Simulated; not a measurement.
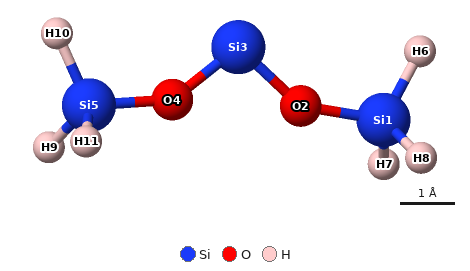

Figure 1. The input geometry (ball-and-stick view, seen at a tilt; atoms are numbered from 1 in the order of the input).

# Si3H6O2: molecular dynamics (part 1 of 2)

Si3H6O2, SMILES [SiH3]O[Si]O[SiH3], computed with RKS PBE-d3bj/def2-SVP.

The geometry comes from this level: PBE0-D4/def2-TZVP. Figures and captions count atoms from 1; the log counts them from 0 in places.

Log
```
Functional definition: PBE
  name "PBE"
  cite "Perdew, Burke & Ernzerhof, Phys. Rev. Lett. 77, 3865 (1996) doi:10.1103/PhysRevLett.77.3865"
  parent pbe
  parameter kappa = 0.804
  parameter beta = 0.06672455060314922
  exchange = pbe_x(kappa = kappa, mu = beta*pi^2/3)
  correlation = pbe_c(beta = beta)
1222 factors; their error is unknown
mean field evaluation 1: about -27789.4161 eV, gradient 7.7e1 eV
mean field evaluation 2: about -27719.9274 eV, gradient 1.9e2 eV
mean field evaluation 4: about -27800.0152 eV, gradient 4.0e0 eV
mean field evaluation 8: about -27800.0701 eV, gradient 2.8e-2 eV
mean field evaluation 16: about -27799.9709 eV, gradient 3.5e-5 eV
mean field -27799.97085395 eV, -1021.6300853858 hartree, gradient 3.5e-5 eV, S^2 0.000000; 0 other end points of the search recorded, 0 dependent functions left out
the calculation of the forces begins
reference -27799.97089993 eV, -1021.6300870753 hartree; 32, 32 occupied and 80, 80 virtual orbitals, 1222 factors
md step     0: t =     0.00 fs  T =   700.0 K  F+E_penalty+E_count = -27800.21486618 eV  E_kin = 0.814338 eV  conserved = -27799.40052818 eV  (26 SCF iters)
these checks for a lower state are left out or cut short: starts, cluster_reference, orbital_swaps, neighbouring_geometries, increment
1222 factors; their error is unknown
mean field -27799.96268994 eV, -1021.6297853637 hartree, gradient 1.9e-5 eV, S^2 0.000000; 0 other end points of the search recorded, 0 dependent functions left out
the calculation of the forces begins
reference -27799.96273617 eV, -1021.6297870627 hartree; 32, 32 occupied and 80, 80 virtual orbitals, 1222 factors
md step     1: t =     1.00 fs  T =   692.6 K  F+E_penalty+E_count = -27800.20604763 eV  E_kin = 0.805691 eV  conserved = -27799.40035646 eV  (29 SCF iters, 3 dispersion substeps)
[... from here on the SCF iterations and repeated set-up lines of each step are left out, up to the last step ...]
md step     2: t =     2.00 fs  T =   631.6 K  F+E_penalty+E_count = -27800.13329887 eV  E_kin = 0.734803 eV  conserved = -27799.39849565 eV  (29 SCF iters, 3 dispersion substeps)
md step     3: t =     3.00 fs  T =   540.0 K  F+E_penalty+E_count = -27800.02437657 eV  E_kin = 0.628224 eV  conserved = -27799.39615279 eV  (29 SCF iters, 3 dispersion substeps)
md step     4: t =     4.00 fs  T =   448.1 K  F+E_penalty+E_count = -27799.91558868 eV  E_kin = 0.521340 eV  conserved = -27799.39424917 eV  (29 SCF iters, 3 dispersion substeps)
md step     5: t =     5.00 fs  T =   381.4 K  F+E_penalty+E_count = -27799.83698682 eV  E_kin = 0.443740 eV  conserved = -27799.39324639 eV  (29 SCF iters, 3 dispersion substeps)
md step     6: t =     6.00 fs  T =   353.4 K  F+E_penalty+E_count = -27799.80444060 eV  E_kin = 0.411115 eV  conserved = -27799.39332569 eV  (30 SCF iters, 3 dispersion substeps)
md step     7: t =     7.00 fs  T =   362.8 K  F+E_penalty+E_count = -27799.81657972 eV  E_kin = 0.422113 eV  conserved = -27799.39446675 eV  (30 SCF iters, 3 dispersion substeps)
md step     8: t =     8.00 fs  T =   394.8 K  F+E_penalty+E_count = -27799.85557044 eV  E_kin = 0.459284 eV  conserved = -27799.39628675 eV  (30 SCF iters, 3 dispersion substeps)
md step     9: t =     9.00 fs  T =   426.5 K  F+E_penalty+E_count = -27799.89397049 eV  E_kin = 0.496139 eV  conserved = -27799.39783172 eV  (30 SCF iters, 3 dispersion substeps)
md step    10: t =    10.00 fs  T =   440.2 K  F+E_penalty+E_count = -27799.90995260 eV  E_kin = 0.512115 eV  conserved = -27799.39783741 eV  (30 SCF iters, 3 dispersion substeps)
md step    11: t =    11.00 fs  T =   438.2 K  F+E_penalty+E_count = -27799.90570583 eV  E_kin = 0.509812 eV  conserved = -27799.39589420 eV  (30 SCF iters, 3 dispersion substeps)
md step    12: t =    12.00 fs  T =   445.2 K  F+E_penalty+E_count = -27799.91153026 eV  E_kin = 0.517889 eV  conserved = -27799.39364161 eV  (29 SCF iters, 3 dispersion substeps)
md step    13: t =    13.00 fs  T =   487.2 K  F+E_penalty+E_count = -27799.96047271 eV  E_kin = 0.566818 eV  conserved = -27799.39365481 eV  (29 SCF iters, 3 dispersion substeps)
md step    14: t =    14.00 fs  T =   563.2 K  F+E_penalty+E_count = -27800.05150525 eV  E_kin = 0.655158 eV  conserved = -27799.39634727 eV  (30 SCF iters, 3 dispersion substeps)
md step    15: t =    15.00 fs  T =   640.0 K  F+E_penalty+E_count = -27800.14387114 eV  E_kin = 0.744479 eV  conserved = -27799.39939164 eV  (30 SCF iters, 3 dispersion substeps)
md step    16: t =    16.00 fs  T =   678.9 K  F+E_penalty+E_count = -27800.19036808 eV  E_kin = 0.789832 eV  conserved = -27799.40053612 eV  (30 SCF iters, 3 dispersion substeps)
md step    17: t =    17.00 fs  T =   663.3 K  F+E_penalty+E_count = -27800.17117392 eV  E_kin = 0.771656 eV  conserved = -27799.39951775 eV  (28 SCF iters, 3 dispersion substeps)
md step    18: t =    18.00 fs  T =   603.6 K  F+E_penalty+E_count = -27800.09966457 eV  E_kin = 0.702235 eV  conserved = -27799.39742993 eV  (30 SCF iters, 3 dispersion substeps)
md step    19: t =    19.00 fs  T =   525.7 K  F+E_penalty+E_count = -27800.00699637 eV  E_kin = 0.611555 eV  conserved = -27799.39544126 eV  (30 SCF iters, 3 dispersion substeps)
md step    20: t =    20.00 fs  T =   455.4 K  F+E_penalty+E_count = -27799.92403641 eV  E_kin = 0.529828 eV  conserved = -27799.39420823 eV  (30 SCF iters, 3 dispersion substeps)
md step    21: t =    21.00 fs  T =   409.4 K  F+E_penalty+E_count = -27799.87027491 eV  E_kin = 0.476300 eV  conserved = -27799.39397465 eV  (30 SCF iters, 3 dispersion substeps)
md step    22: t =    22.00 fs  T =   390.8 K  F+E_penalty+E_count = -27799.84940578 eV  E_kin = 0.454642 eV  conserved = -27799.39476332 eV  (30 SCF iters, 3 dispersion substeps)
md step    23: t =    23.00 fs  T =   389.2 K  F+E_penalty+E_count = -27799.84905665 eV  E_kin = 0.452718 eV  conserved = -27799.39633883 eV  (31 SCF iters, 3 dispersion substeps)
md step    24: t =    24.00 fs  T =   384.4 K  F+E_penalty+E_count = -27799.84517962 eV  E_kin = 0.447198 eV  conserved = -27799.39798189 eV  (30 SCF iters, 3 dispersion substeps)
md step    25: t =    25.00 fs  T =   357.2 K  F+E_penalty+E_count = -27799.81403519 eV  E_kin = 0.415577 eV  conserved = -27799.39845794 eV  (30 SCF iters, 3 dispersion substeps)
md step    26: t =    26.00 fs  T =   304.4 K  F+E_penalty+E_count = -27799.75094338 eV  E_kin = 0.354138 eV  conserved = -27799.39680517 eV  (29 SCF iters, 3 dispersion substeps)
md step    27: t =    27.00 fs  T =   248.7 K  F+E_penalty+E_count = -27799.68315939 eV  E_kin = 0.289379 eV  conserved = -27799.39378048 eV  (30 SCF iters, 3 dispersion substeps)
md step    28: t =    28.00 fs  T =   227.6 K  F+E_penalty+E_count = -27799.65677482 eV  E_kin = 0.264775 eV  conserved = -27799.39199991 eV  (30 SCF iters, 3 dispersion substeps)
md step    29: t =    29.00 fs  T =   262.2 K  F+E_penalty+E_count = -27799.69826970 eV  E_kin = 0.304982 eV  conserved = -27799.39328737 eV  (30 SCF iters, 3 dispersion substeps)
md step    30: t =    30.00 fs  T =   337.1 K  F+E_penalty+E_count = -27799.78853144 eV  E_kin = 0.392104 eV  conserved = -27799.39642714 eV  (30 SCF iters, 3 dispersion substeps)
md step    31: t =    31.00 fs  T =   413.6 K  F+E_penalty+E_count = -27799.87989567 eV  E_kin = 0.481118 eV  conserved = -27799.39877785 eV  (30 SCF iters, 3 dispersion substeps)
md step    32: t =    32.00 fs  T =   460.4 K  F+E_penalty+E_count = -27799.93472039 eV  E_kin = 0.535654 eV  conserved = -27799.39906678 eV  (31 SCF iters, 3 dispersion substeps)
md step    33: t =    33.00 fs  T =   471.1 K  F+E_penalty+E_count = -27799.94591881 eV  E_kin = 0.548074 eV  conserved = -27799.39784508 eV  (31 SCF iters, 3 dispersion substeps)
md step    34: t =    34.00 fs  T =   459.2 K  F+E_penalty+E_count = -27799.93048977 eV  E_kin = 0.534224 eV  conserved = -27799.39626626 eV  (30 SCF iters, 3 dispersion substeps)
md step    35: t =    35.00 fs  T =   444.7 K  F+E_penalty+E_count = -27799.91244100 eV  E_kin = 0.517314 eV  conserved = -27799.39512663 eV  (30 SCF iters, 3 dispersion substeps)
md step    36: t =    36.00 fs  T =   442.7 K  F+E_penalty+E_count = -27799.90978572 eV  E_kin = 0.515028 eV  conserved = -27799.39475732 eV  (28 SCF iters, 3 dispersion substeps)
md step    37: t =    37.00 fs  T =   458.4 K  F+E_penalty+E_count = -27799.92852559 eV  E_kin = 0.533269 eV  conserved = -27799.39525685 eV  (31 SCF iters, 3 dispersion substeps)
md step    38: t =    38.00 fs  T =   485.1 K  F+E_penalty+E_count = -27799.96088000 eV  E_kin = 0.564333 eV  conserved = -27799.39654735 eV  (30 SCF iters, 3 dispersion substeps)
md step    39: t =    39.00 fs  T =   506.1 K  F+E_penalty+E_count = -27799.98694569 eV  E_kin = 0.588757 eV  conserved = -27799.39818851 eV  (30 SCF iters, 3 dispersion substeps)
md step    40: t =    40.00 fs  T =   501.3 K  F+E_penalty+E_count = -27799.98234316 eV  E_kin = 0.583135 eV  conserved = -27799.39920830 eV  (30 SCF iters, 3 dispersion substeps)
md step    41: t =    41.00 fs  T =   459.9 K  F+E_penalty+E_count = -27799.93347524 eV  E_kin = 0.534986 eV  conserved = -27799.39848955 eV  (30 SCF iters, 3 dispersion substeps)
md step    42: t =    42.00 fs  T =   393.3 K  F+E_penalty+E_count = -27799.85354458 eV  E_kin = 0.457599 eV  conserved = -27799.39594559 eV  (30 SCF iters, 3 dispersion substeps)
md step    43: t =    43.00 fs  T =   334.2 K  F+E_penalty+E_count = -27799.78214727 eV  E_kin = 0.388800 eV  conserved = -27799.39334680 eV  (29 SCF iters, 3 dispersion substeps)
md step    44: t =    44.00 fs  T =   314.3 K  F+E_penalty+E_count = -27799.75855548 eV  E_kin = 0.365654 eV  conserved = -27799.39290138 eV  (29 SCF iters, 3 dispersion substeps)
md step    45: t =    45.00 fs  T =   339.6 K  F+E_penalty+E_count = -27799.78984627 eV  E_kin = 0.395047 eV  conserved = -27799.39479951 eV  (29 SCF iters, 3 dispersion substeps)
md step    46: t =    46.00 fs  T =   387.3 K  F+E_penalty+E_count = -27799.84777639 eV  E_kin = 0.450580 eV  conserved = -27799.39719661 eV  (29 SCF iters, 3 dispersion substeps)
md step    47: t =    47.00 fs  T =   427.1 K  F+E_penalty+E_count = -27799.89519518 eV  E_kin = 0.496821 eV  conserved = -27799.39837465 eV  (29 SCF iters, 3 dispersion substeps)
md step    48: t =    48.00 fs  T =   441.9 K  F+E_penalty+E_count = -27799.91214199 eV  E_kin = 0.514104 eV  conserved = -27799.39803835 eV  (29 SCF iters, 3 dispersion substeps)
md step    49: t =    49.00 fs  T =   434.0 K  F+E_penalty+E_count = -27799.90178756 eV  E_kin = 0.504886 eV  conserved = -27799.39690157 eV  (29 SCF iters, 3 dispersion substeps)
these checks for a lower state are left out or cut short: starts, cluster_reference, orbital_swaps, neighbouring_geometries, increment
1222 factors; their error is unknown
mean field -27799.64450257 eV, -1021.6180921937 hartree, gradient 2.4e-5 eV, S^2 0.000000; 0 other end points of the search recorded, 0 dependent functions left out
the calculation of the forces begins
reference -27799.64454947 eV, -1021.6180939171 hartree; 32, 32 occupied and 80, 80 virtual orbitals, 1222 factors
1222 factors; their error is unknown
mean field evaluation 416: about -27799.7454 eV, gradient 1.8e-1 eV
mean field -27799.64450257 eV, -1021.6180921937 hartree, gradient 2.3e-5 eV, S^2 0.000000; 1 other end points of the search recorded, 0 dependent functions left out
the calculation of the forces begins
reference -27799.64454947 eV, -1021.6180939171 hartree; 32, 32 occupied and 80, 80 virtual orbitals, 1222 factors
md step    50: t =    50.00 fs  T =   416.8 K  F+E_penalty+E_count = -27799.88064009 eV  E_kin = 0.484877 eV  conserved = -27799.39576307 eV  (28 SCF iters, 3 dispersion substeps)
```

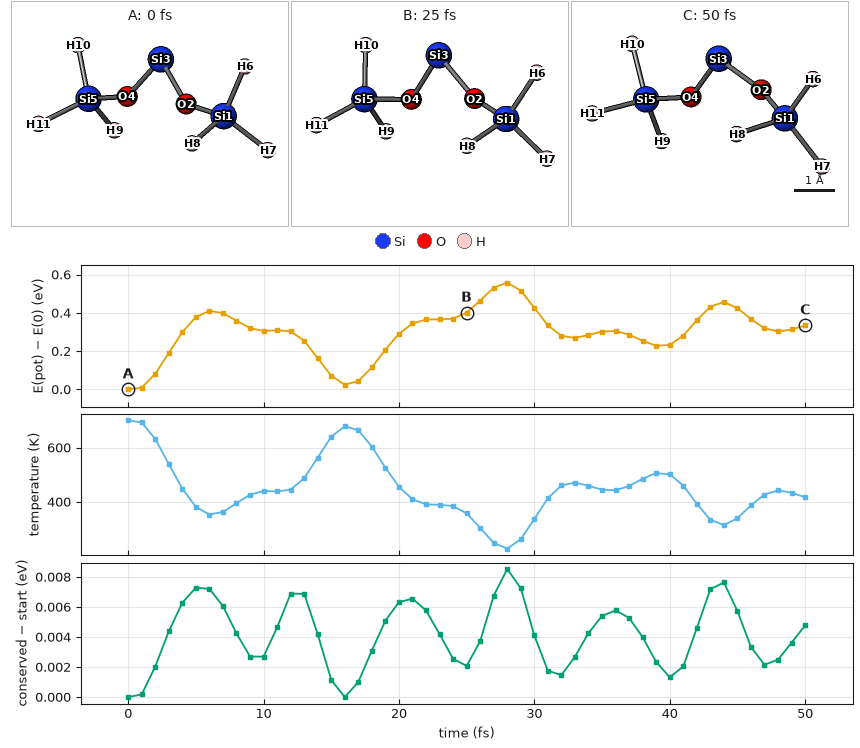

Figure 2. Frames of the molecular dynamics (ball-and-stick, seen at a tilt) above the curves, on which the letters mark them. The trajectory kept here has 51 frames over 50 fs. The temperature starts at 700 K, ranges from 228 to 700 K and averages 397 K over the second half. The potential energy ends 0.334 eV above its first value. The conserved quantity stays within 0.0085 eV. After an unweighted best fit of the last frame on the first, the root-mean-square displacement is 0.29 Å, and O2 has moved furthest (0.59 Å).

```
Total energy: -27799.88068699 eV, -1021.6267718108 hartree
Atom 0 at    -2.826353     0.567414    -0.691050 Å, force     0.133983     0.177762    -1.425566 eV/Å
Atom 1 at    -1.488656     0.198233     0.252654 Å, force     0.132150    -0.487727    -0.572732 eV/Å
Atom 2 at    -0.030624     0.424360     1.017172 Å, force     0.377889     0.606408     1.161337 eV/Å
Atom 3 at     1.262528    -0.383656     0.297723 Å, force    -1.037693    -0.174863    -0.503545 eV/Å
Atom 4 at     2.907786    -0.603531     0.324014 Å, force     1.366228     0.734629     0.150862 eV/Å
Atom 5 at    -3.895020     1.116040     0.163410 Å, force    -0.429876    -0.046575     0.364318 eV/Å
Atom 6 at    -3.342307    -0.692059    -1.502399 Å, force     0.455048     0.970940     0.590472 eV/Å
Atom 7 at    -2.432816     1.782524    -1.619676 Å, force    -0.231953    -0.996806     0.397004 eV/Å
Atom 8 at     3.241290    -1.961702    -0.265656 Å, force    -0.042395     0.204616     0.389358 eV/Å
Atom 9 at     3.505530    -0.228694     1.704616 Å, force    -0.386636    -0.686431    -0.392419 eV/Å
Atom 10 at     3.627488     0.464082    -0.496300 Å, force    -0.336746    -0.301952    -0.159089 eV/Å
Dipole moment:    -0.073726    -0.083890    -0.116027 e Å
```

Trajectory as extended XYZ (Å, eV, eV/Å), 19 of the 51 frames kept, from step=0 to step=50
```
11
Properties=species:S:1:pos:R:3:forces:R:3 step=0 time_fs=0.0 energy=-27800.21487 temperature=700.0
Si   -2.7836    0.5304   -0.5613   -0.8315   0.1310  -0.2502
O    -1.2194    0.2707   -0.1302    0.3004  -0.2626  -0.5466
Si   -0.0878    0.3770    1.0522   -0.1337   0.5424   1.4947
O     1.2196   -0.2297    0.2696   -0.1951  -0.1617  -0.6275
Si    2.8141   -0.6170    0.3557    0.8514  -0.2137   0.0254
H    -3.5487    1.1098    0.5737   -0.2074   0.1384   0.2521
H    -3.3926   -0.7629   -0.9568   -0.1657  -0.2826  -0.1009
H    -2.8147    1.4712   -1.7077   -0.0377   0.2116  -0.2670
H     2.9696   -2.0682    0.0914    0.0668  -0.3305  -0.0616
H     3.3565   -0.2996    1.7027    0.1569   0.0651   0.3113
H     3.5522    0.1615   -0.6686    0.1956   0.1627  -0.2296
11
Properties=species:S:1:pos:R:3:forces:R:3 step=3 time_fs=3.0 energy=-27800.02438 temperature=540.0
Si   -2.7869    0.5259   -0.5709   -1.9291   0.4008  -1.8693
O    -1.2546    0.2665   -0.1151    1.6964  -0.5668   0.2451
Si   -0.0782    0.3865    1.0638   -0.0966   0.2051   0.5199
O     1.2451   -0.2484    0.2645   -2.0669   0.3323  -0.3091
Si    2.8085   -0.6204    0.3535    2.9448   0.0489   0.3850
H    -3.5214    1.1667    0.5334   -0.4420   0.0744   0.4843
H    -3.4935   -0.7963   -1.0373    0.5059   0.8405   0.3140
H    -2.7801    1.5912   -1.7226   -0.0411  -0.7866   0.5425
H     3.0136   -2.0768    0.0131   -0.0131   0.1194   0.2058
H     3.4283   -0.1785    1.7043   -0.3817  -0.5124  -0.3733
H     3.6113    0.2247   -0.6099   -0.1767  -0.1558  -0.1448
11
Properties=species:S:1:pos:R:3:forces:R:3 step=6 time_fs=6.0 energy=-27799.80444 temperature=353.4
Si   -2.7961    0.5228   -0.5858   -2.4042   1.1731  -1.5189
O    -1.2809    0.2593   -0.0988    2.3676  -0.7236   0.7400
Si   -0.0690    0.3966    1.0770   -0.1401  -0.0549  -0.2006
O     1.2598   -0.2654    0.2577   -3.0534   0.5982  -0.0694
Si    2.8118   -0.6237    0.3524    3.9781   0.3098   0.2244
H    -3.5289    1.2275    0.5301   -0.2176  -0.3194   0.0480
H    -3.5543   -0.7646   -1.0930    0.6471   0.8694   0.4046
H    -2.7492    1.6488   -1.6964   -0.0710  -0.9960   0.5054
H     3.0565   -2.0767   -0.0480   -0.0791   0.3667   0.3838
H     3.4695   -0.0996    1.6784   -0.5830  -0.8237  -0.3833
H     3.6558    0.2751   -0.5642   -0.4444  -0.3997  -0.1340
```

Cost: the run behind this (11 atoms in its input) took 39 s (wall time) on 4 threads of Intel Xeon Platinum 8488C. Command: `dft run in.yaml --threads 4 --pin off --events-out ev --progress --plain --max-ram 10444MiB`. The host was shared, and the program was a development build.
